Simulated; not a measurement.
# LiHF₂: electrons along c and perpendicular to it

LiHF₂ in the trigonal space group R3̄m, with a = 2.885 Å and c = 12.989 Å. The plot compares the c axis with directions perpendicular to it, at 300 K. Bands from the unnamed code (LDA, 15 × 15 × 15 k-points) were interpolated to a fine mesh. The curves assume rigid bands and one relaxation time τ for all carriers. The cell was relaxed with the same functional.

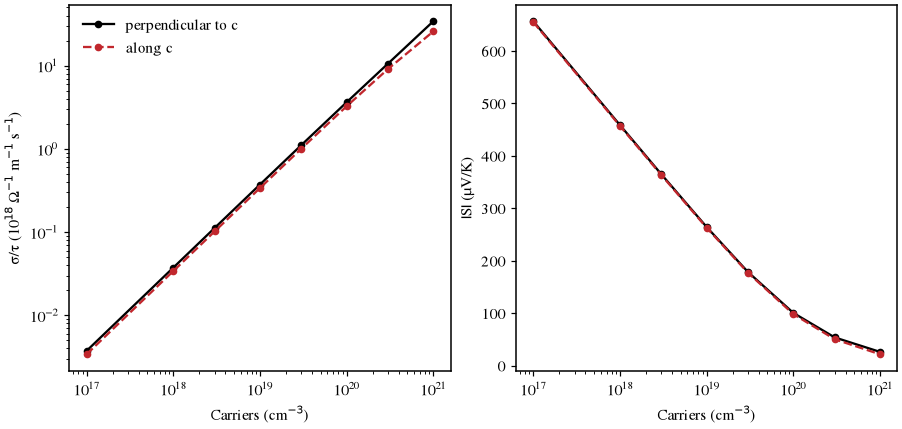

At 10²⁰ electrons per cm³ σ/τ is 1.1 times as large perpendicular to c as along it, while |S| differs by 2 µV/K (100 perpendicular to c, 98 along it). The ratio is that of σ/τ; a relaxation time that depends on direction would change it. A crystal with so wide a gap can hardly be doped like this; the curves show what its bands alone would give. The run says nothing on whether this crystal structure is the stable one.

Values given without a source come from calculations.

Wall times in the study that this comes from, which may hold more runs than are used here (unnamed code, LDA, LiHF2, 4 atoms, k-mesh 9×9×9, cutoff 420 eV), all on 2 threads of Arm Neoverse V2, shared host:

| run | dense mesh | runs | wall time |
| --- | --- | --- | --- |
| SCF | – | 2 | 1.1 to 1.3 s each |
| cell relaxation | – | 2 | 4.2 to 11 s each |
| SCF, dense-mesh levels and bands, from a saved state | 15×15×15 | 1 | 4.5 s |
| SCF and states at listed k-points, from a saved state | – | 3 | 1.4 to 2.1 s each |
